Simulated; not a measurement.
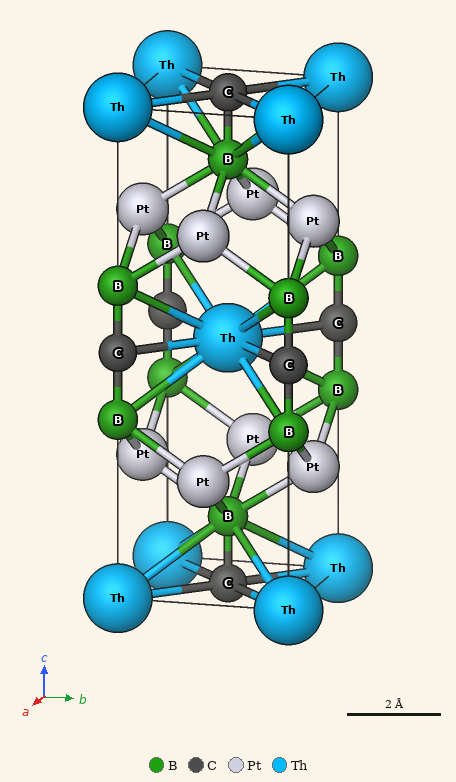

Fig. 1: The input geometry (ball-and-stick view of the cell 2 times as large as that of the calculation, set on its symmetry axes, seen slightly off an axis).

# ThPt2B2C: geometry relaxation (part 1 of 2)

System: ThPt2B2C (I4/mmm, 6 atoms in the cell).
Method: DFT BLYP + D3(BJ), scalar-relativistic, plane waves, PAW, no spin polarisation.

The structure derives from a Materials Project entry.

## Input file
```yaml
crystal:
  lattice:
    - [-1.9191582498, 1.9191582498, 5.4702942893]
    - [1.9191582498, -1.9191582498, 5.4702942893]
    - [1.9191582498, 1.9191582498, -5.4702942893]
  atoms:
    - { symbol: B, position: [0.6363526756, 0.6363526756, 0.0] }
    - { symbol: B, position: [0.3636473244, 0.3636473244, 0.0] }
    - { symbol: C, position: [0.5, 0.5, 0.0] }
    - { symbol: Pt, position: [0.25, 0.75, 0.5] }
    - { symbol: Pt, position: [0.75, 0.25, 0.5] }
    - { symbol: Th, position: [0.0, 0.0, 0.0] }
basis:
  ecutwfc: 420
  ecutrho_ratio: 4
kpoints:
  mp_grid: { grid: [8, 8, 8] }
hamiltonian:
  xc: blyp
  dispersion: d3bj
scf:
  occupations: { method: gaussian, width: 0.05 }
output:
  forces: true
  stress: true
  eigenvalues: true
relax:
  f_tol: 0.02
  max_steps: 40
  cell: { stress_tol: 0.2, fix: [volume] }
```

Launch command:
```bash
dft run input.yaml --threads 8 --pin off --max-ram 12288MiB --backend cpu --events-out ev --progress --plain --runs-dir out
```

## The program's output
```
basis.fft_grid_basis auto: the FFT boxes are laid along the combinations [[1, 0, 1], [0, 1, 1], [0, 0, 1]] of the cell's own vectors, 3.838, 3.838 and 6.107 Å long. The dense box has 27×27×45 points. Along the cell's own vectors, as sized, it would have 45×45×45, 2.78 times as many. Of the 16 symmetry operations that the crystal satisfies within crystal.symmetry.tolerance (time reversal apart; of a slab, those that keep its plane) the dense box along the cell's own vectors carries 16, and the one as laid loses 12 of those. basis.fft_grid_basis: typed keeps the cell's own vectors: state it where this run's energies or levels are differenced outside the engine with another run's, or held beside a run that keeps those vectors.
Engine: dft, aarch64-unknown-linux-gnu
Pseudopotentials: kind: paw
Pseudopotential: B, paw, valence charge 3, recommended cutoff 420 eV (normal), B.paw
Pseudopotential: C, paw, valence charge 4, recommended cutoff 420 eV (normal), C.paw
Pseudopotential: Pt, paw, valence charge 18, recommended cutoff 420 eV (normal), Pt.paw
Pseudopotential: Th, paw, valence charge 12, recommended cutoff 420 eV (normal), Th.paw
Functional definition: BLYP
  parameter beta = 0.0042
  parameter a = 0.04918
  parameter b = 0.132
  parameter c = 0.2533
  parameter d = 0.349
  exchange = b88_x(beta = beta)
  correlation = lyp_c(a = a, b = b, c = c, d = d)
Crystal: 6 atoms, lattice volume = 80.592 Å³
Basis set: ecut = 420 eV, 1599 PW (Γ), FFT grids on a1+a3, a2+a3, a3, exchange–correlation on 54×54×90 points (8 copies of the dense FFT grid, shifted against one another)
Bands: 35, of which v1, the nominal top of the filled ones, is band 29 counted from 1 (28 counted from 0)
Symmetry: 16 space group operations
Space group: I4/mmm (ITA 139), of the structure as read, at distance tolerance 4.3e-5 Å
k-points: 59 of 512
Non-local potential: B, projectors of the file, l = 0: 2, l = 1: 2, l = 2: 1
Non-local potential: C, projectors of the file, l = 0: 2, l = 1: 2, l = 2: 1
Non-local potential: Pt, projectors of the file, l = 0: 3, l = 1: 2, l = 2: 2, l = 3: 1
Non-local potential: Th, projectors of the file, l = 0: 3, l = 1: 2, l = 2: 2, l = 3: 3
PAW form: soft (Blöchl's): semilocal exchange-correlation on the pseudo side does not see the compensation charge
PAW frozen core: B, regenerated for the run's functional, and the local potential with it (the file was generated under x = pbe(κ = 0.804, μ = 0.2195149727645171), c = pbe(β = 0.06672455060314922))
PAW frozen core: C, regenerated for the run's functional, and the local potential with it (the file was generated under x = pbe(κ = 0.804, μ = 0.2195149727645171), c = pbe(β = 0.06672455060314922))
PAW frozen core: Pt, regenerated for the run's functional, and the local potential with it (the file was generated under x = pbe(κ = 0.804, μ = 0.2195149727645171), c = pbe(β = 0.06672455060314922))
PAW frozen core: Th, regenerated for the run's functional, and the local potential with it (the file was generated under x = pbe(κ = 0.804, μ = 0.2195149727645171), c = pbe(β = 0.06672455060314922))
PAW one-centre angular grid: B, 110 points (default); XC on 64 Gauss nodes
PAW one-centre angular grid: C, 110 points (default); XC on 64 Gauss nodes
PAW one-centre angular grid: Pt, 590 points (default); XC on 64 Gauss nodes
PAW one-centre angular grid: Th, 590 points (default); XC on 64 Gauss nodes
Initial density: superposition of atomic densities (neutral atoms: chi_scale 0, normalization atom), corrected by the library's trained network
Initial wavefunctions: pseudopotential atomic-orbital guess
Functional: x = b88, c = lyp
SCF iter   1: F=—  HF=-38937.544569 eV  |F-HF|=—  |Δ(HF+E_count)|=         —  Δρ=1.49e-2  dr2=2.44e-1  ethr=1.77e-3  ⟨swp⟩=4.9  Hψ=7554  notcnv=0
preconditioner: auto → Kerker (q_TF=auto, 2.583 Å⁻¹)  [metal: Δε(μ)=0.017 eV  Ē_g=8.689 eV  σ=0.050 eV  W_gap=0.19  n_scr=24 (ndim 8)  ℏωp=26.2 eV  f_vac=0.000  D(μ)=2.94/eV (n_scr^D=24)]
SCF iter   2: F=—  HF=-38937.497545 eV  |F-HF|=—  |Δ(HF+E_count)|=   4.70e-2  Δρ=6.46e-3  dr2=3.68e-2  ethr=4.20e-4  ⟨swp⟩=2.2  Hψ=3357  notcnv=0  defer=10
SCF iter   3: F=—  HF=-38937.490068 eV  |F-HF|=—  |Δ(HF+E_count)|=   7.48e-3  Δρ=2.21e-3  dr2=4.89e-3  ethr=6.35e-5  ⟨swp⟩=2.1  Hψ=3271  notcnv=0  defer=39
SCF iter   4: F=—  HF=-38937.489657 eV  |F-HF|=—  |Δ(HF+E_count)|=   4.10e-4  Δρ=6.79e-4  dr2=3.20e-4  ethr=8.43e-6  ⟨swp⟩=2.0  Hψ=3448  notcnv=0  defer=39
SCF iter   5: F=—  HF=-38937.489729 eV  |F-HF|=—  |Δ(HF+E_count)|=   7.18e-5  Δρ=2.43e-4  dr2=8.76e-5  ethr=5.52e-7  ⟨swp⟩=2.0  Hψ=3048  notcnv=0  defer=40
SCF iter   6: F=—  HF=-38937.489726 eV  |F-HF|=—  |Δ(HF+E_count)|=   2.78e-6  Δρ=6.41e-5  dr2=2.93e-6  ethr=1.51e-7  ⟨swp⟩=2.2  Hψ=2641  notcnv=0  defer=54
SCF iter   7: F=—  HF=-38937.489727 eV  |F-HF|=—  |Δ(HF+E_count)|=   5.06e-7  Δρ=1.59e-5  dr2=4.81e-7  ethr=5.06e-9  ⟨swp⟩=2.0  Hψ=3165  notcnv=0  defer=58
SCF iter   8: F=-38937.489727 eV  HF=-38937.489727 eV  |F-HF|=2.44e-8  |Δ(HF+E_count)|=   1.80e-8  Δρ=5.63e-6  dr2=4.37e-8  ethr=1.72e-10  ⟨swp⟩=10.0  Hψ=8957  notcnv=0
SCF 1 converged in 8 iterations: F = -38937.489727 eV  dr2 = 4.37e-8
  greatest PAW one-centre occupation: 1.000 electrons in one spin orbital (limit 2), on the Pt atom at site 4 (counted from 0), in its partial waves of l = 0
relax step   1: F+E_penalty+E_count = -38937.48972689 eV  Δ(F+E_penalty+E_count) = +0.000e0 eV  max|allowed force component| = 4.480e-1 eV/Å  Δτ_max = 0.0000 Å  P = -2.969 GPa  Ω = 80.592 Å³  fix = [volume]  reactions: volume -2.969 GPa  (8 SCF iters, dr2 threshold 1.00e-7 eV, accepted)
Initial density: handed on by an earlier stage of this run
Initial wavefunctions: those handed on with the density
iter 1 solved again at ethr=3.04e-6 eV; its pass at ethr=3.10e-3 eV (dr2=1.76e-3 eV) is discarded
SCF iter   1: F=—  HF=-38937.497866 eV  |F-HF|=—  |Δ(HF+E_count)|=         —  Δρ=1.77e-3  dr2=1.79e-3  ethr=3.04e-6  ⟨swp⟩=2.9  Hψ=11738  notcnv=0
preconditioner: auto → Kerker (q_TF=auto, 2.583 Å⁻¹)  [metal: Δε(μ)=0.024 eV  Ē_g=8.618 eV  σ=0.050 eV  W_gap=0.26  n_scr=32 (ndim 8)  ℏωp=26.2 eV  f_vac=0.000  D(μ)=3.74/eV (n_scr^D=32)]
SCF iter   2: F=—  HF=-38937.497525 eV  |F-HF|=—  |Δ(HF+E_count)|=   3.41e-4  Δρ=1.01e-3  dr2=6.02e-4  ethr=3.04e-6  ⟨swp⟩=1.3  Hψ=2080  notcnv=0
SCF iter   3: F=—  HF=-38937.497366 eV  |F-HF|=—  |Δ(HF+E_count)|=   1.58e-4  Δρ=1.58e-4  dr2=3.10e-5  ethr=1.04e-6  ⟨swp⟩=2.0  Hψ=3012  notcnv=0
SCF iter   4: F=—  HF=-38937.497350 eV  |F-HF|=—  |Δ(HF+E_count)|=   1.66e-5  Δρ=7.00e-5  dr2=3.44e-6  ethr=5.35e-8  ⟨swp⟩=2.0  Hψ=2900  notcnv=0
SCF iter   5: F=-38937.497350 eV  HF=-38937.497350 eV  |F-HF|=1.43e-7  |Δ(HF+E_count)|=   4.22e-7  Δρ=1.72e-5  dr2=3.44e-7  ethr=1.03e-9  ⟨swp⟩=7.3  Hψ=8925  notcnv=0
SCF 2 converged in 5 iterations: F = -38937.497350 eV  dr2 = 3.44e-7
relax step   2: F+E_penalty+E_count = -38937.49735010 eV  Δ(F+E_penalty+E_count) = -7.623e-3 eV  max|allowed force component| = 2.470e-1 eV/Å  Δτ_max = 0.0010 Å  P = -2.843 GPa  Ω = 80.592 Å³  energy of the carried Pulay correction = -1.433e-17 eV  fix = [volume]  reactions: volume -2.843 GPa  (5 SCF iters, dr2 threshold 6.00e-7 eV, accepted)
iter 1 solved again at ethr=2.90e-6 eV; its pass at ethr=3.10e-3 eV (dr2=1.68e-3 eV) is discarded
SCF iter   1: F=—  HF=-38937.499909 eV  |F-HF|=—  |Δ(HF+E_count)|=         —  Δρ=1.36e-3  dr2=1.63e-3  ethr=2.90e-6  ⟨swp⟩=1.3  Hψ=8475  notcnv=0
preconditioner: auto → Kerker (q_TF=auto, 2.583 Å⁻¹)  [metal: Δε(μ)=0.016 eV  Ē_g=8.616 eV  σ=0.050 eV  W_gap=0.18  n_scr=32 (ndim 8)  ℏωp=26.2 eV  f_vac=0.000  D(μ)=3.75/eV (n_scr^D=32)]
SCF iter   2: F=—  HF=-38937.499581 eV  |F-HF|=—  |Δ(HF+E_count)|=   3.28e-4  Δρ=5.94e-4  dr2=2.13e-4  ethr=2.81e-6  ⟨swp⟩=2.0  Hψ=3052  notcnv=0
SCF iter   3: F=—  HF=-38937.499515 eV  |F-HF|=—  |Δ(HF+E_count)|=   6.56e-5  Δρ=1.68e-4  dr2=1.46e-5  ethr=3.67e-7  ⟨swp⟩=2.0  Hψ=3064  notcnv=0
SCF iter   4: F=—  HF=-38937.499513 eV  |F-HF|=—  |Δ(HF+E_count)|=   2.51e-6  Δρ=3.48e-5  dr2=1.11e-6  ethr=2.52e-8  ⟨swp⟩=2.0  Hψ=2986  notcnv=0
SCF iter   5: F=-38937.499512 eV  HF=-38937.499513 eV  |F-HF|=1.11e-7  |Δ(HF+E_count)|=   1.26e-7  Δρ=1.24e-5  dr2=2.17e-7  ethr=1.03e-9  ⟨swp⟩=6.1  Hψ=8197  notcnv=0
SCF 3 converged in 5 iterations: F = -38937.499512 eV  dr2 = 2.17e-7
relax step   3: F+E_penalty+E_count = -38937.49951249 eV  Δ(F+E_penalty+E_count) = -2.162e-3 eV  max|allowed force component| = 6.481e-2 eV/Å  Δτ_max = 0.0073 Å  P = -2.670 GPa  Ω = 80.592 Å³  energy of the carried Pulay correction = -4.299e-17 eV  fix = [volume]  reactions: volume -2.670 GPa  (5 SCF iters, dr2 threshold 6.00e-7 eV, accepted)
iter 1 solved again at ethr=5.49e-7 eV; its pass at ethr=3.10e-3 eV (dr2=3.18e-4 eV) is discarded
SCF iter   1: F=—  HF=-38937.499781 eV  |F-HF|=—  |Δ(HF+E_count)|=         —  Δρ=5.72e-4  dr2=2.94e-4  ethr=5.49e-7  ⟨swp⟩=2.8  Hψ=9411  notcnv=0
preconditioner: auto → Kerker (q_TF=auto, 2.583 Å⁻¹)  [metal: Δε(μ)=0.013 eV  Ē_g=8.606 eV  σ=0.050 eV  W_gap=0.15  n_scr=32 (ndim 8)  ℏωp=26.2 eV  f_vac=0.000  D(μ)=3.77/eV (n_scr^D=32)]
SCF iter   2: F=—  HF=-38937.499727 eV  |F-HF|=—  |Δ(HF+E_count)|=   5.41e-5  Δρ=2.33e-4  dr2=3.23e-5  ethr=5.07e-7  ⟨swp⟩=2.0  Hψ=3066  notcnv=0
SCF iter   3: F=—  HF=-38937.499710 eV  |F-HF|=—  |Δ(HF+E_count)|=   1.66e-5  Δρ=7.11e-5  dr2=2.11e-6  ethr=5.57e-8  ⟨swp⟩=2.0  Hψ=3065  notcnv=0
SCF iter   4: F=-38937.499710 eV  HF=-38937.499710 eV  |F-HF|=1.28e-7  |Δ(HF+E_count)|=   2.57e-8  Δρ=1.58e-5  dr2=2.21e-7  ethr=4.53e-10  ⟨swp⟩=6.9  Hψ=9183  notcnv=0
SCF 4 converged in 4 iterations: F = -38937.499710 eV  dr2 = 2.21e-7
relax step   4: F+E_penalty+E_count = -38937.49971032 eV  Δ(F+E_penalty+E_count) = -1.978e-4 eV  max|allowed force component| = 2.065e-3 eV/Å  Δτ_max = 0.0033 Å  P = -2.609 GPa  Ω = 80.592 Å³  energy of the carried Pulay correction = +2.866e-17 eV  fix = [volume]  reactions: volume -2.609 GPa  (4 SCF iters, dr2 threshold 2.62e-7 eV, accepted)
Initial wavefunctions: pseudopotential atomic-orbital guess (no wavefunctions were taken with the density)
iter 1 solved again at ethr=6.01e-8 eV; its pass at ethr=3.10e-3 eV (dr2=3.49e-5 eV) is discarded
SCF iter   1: F=—  HF=-38937.499764 eV  |F-HF|=—  |Δ(HF+E_count)|=         —  Δρ=2.40e-5  dr2=2.65e-7  ethr=6.01e-8  ⟨swp⟩=4.2  Hψ=13695  notcnv=0
preconditioner: auto → Kerker (q_TF=auto, 2.583 Å⁻¹)  [metal: Δε(μ)=0.014 eV  Ē_g=8.602 eV  σ=0.050 eV  W_gap=0.16  n_scr=32 (ndim 8)  ℏωp=26.2 eV  f_vac=0.000  D(μ)=3.80/eV (n_scr^D=32)]
SCF iter   2: F=—  HF=-38937.499757 eV  |F-HF|=—  |Δ(HF+E_count)|=   6.87e-6  Δρ=1.21e-5  dr2=5.40e-8  ethr=4.57e-10  ⟨swp⟩=2.1  Hψ=3647  notcnv=0
SCF iter   3: F=—  HF=-38937.499757 eV  |F-HF|=—  |Δ(HF+E_count)|=   7.12e-8  Δρ=6.47e-6  dr2=2.11e-8  ethr=9.31e-11  ⟨swp⟩=1.2  Hψ=2191  notcnv=0
SCF iter   4: F=—  HF=-38937.499757 eV  |F-HF|=—  |Δ(HF+E_count)|=   2.22e-8  Δρ=9.87e-7  dr2=2.02e-9  ethr=3.64e-11  ⟨swp⟩=2.1  Hψ=3079  notcnv=0
SCF iter   5: F=-38937.499757 eV  HF=-38937.499757 eV  |F-HF|=1.02e-10  |Δ(HF+E_count)|=  1.02e-10  Δρ=2.90e-7  dr2=1.53e-10  ethr=1.66e-12  ⟨swp⟩=6.4  Hψ=8257  notcnv=0
SCF 5 converged in 5 iterations: F = -38937.499757 eV  dr2 = 1.53e-10
relax step   5: F+E_penalty+E_count = -38937.49975680 eV  Δ(F+E_penalty+E_count) = -4.648e-5 eV  max|allowed force component| = 1.857e-3 eV/Å  Δτ_max = 0.0000 Å  P = -2.608 GPa  Ω = 80.592 Å³  fix = [volume]  reactions: volume -2.608 GPa  stress off target by 1.62e-2 GPa on what of the cell is left free  SCF on the basis re-selected at this cell (its energy is not comparable with the rows above)  (5 SCF iters)
```

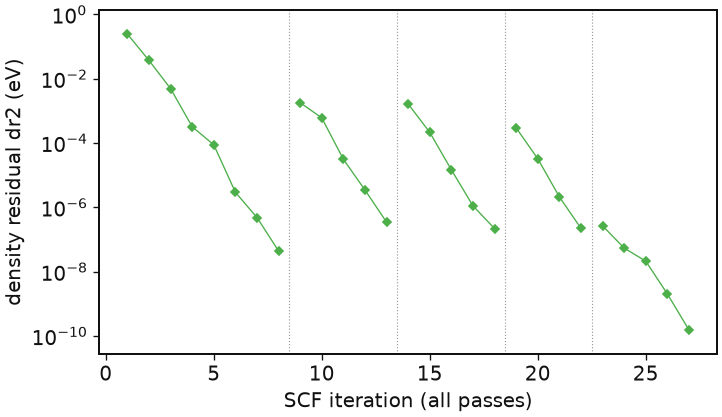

Fig. 2: Convergence of the self-consistent field: density residual dr2 against the SCF iteration. The dotted lines part the SCF passes of the relaxation: geometry steps, rejected trials and re-solves on a re-selected basis. The 5 passes take 4 to 8 iterations each, 27 in all.

Cost: the run behind this (6 atoms in its input) took 6.4 s (wall time) on 8 threads of Arm Neoverse V2, with a peak memory of 0.61 GiB. The host was shared, so the time is rough. The program was a development build.
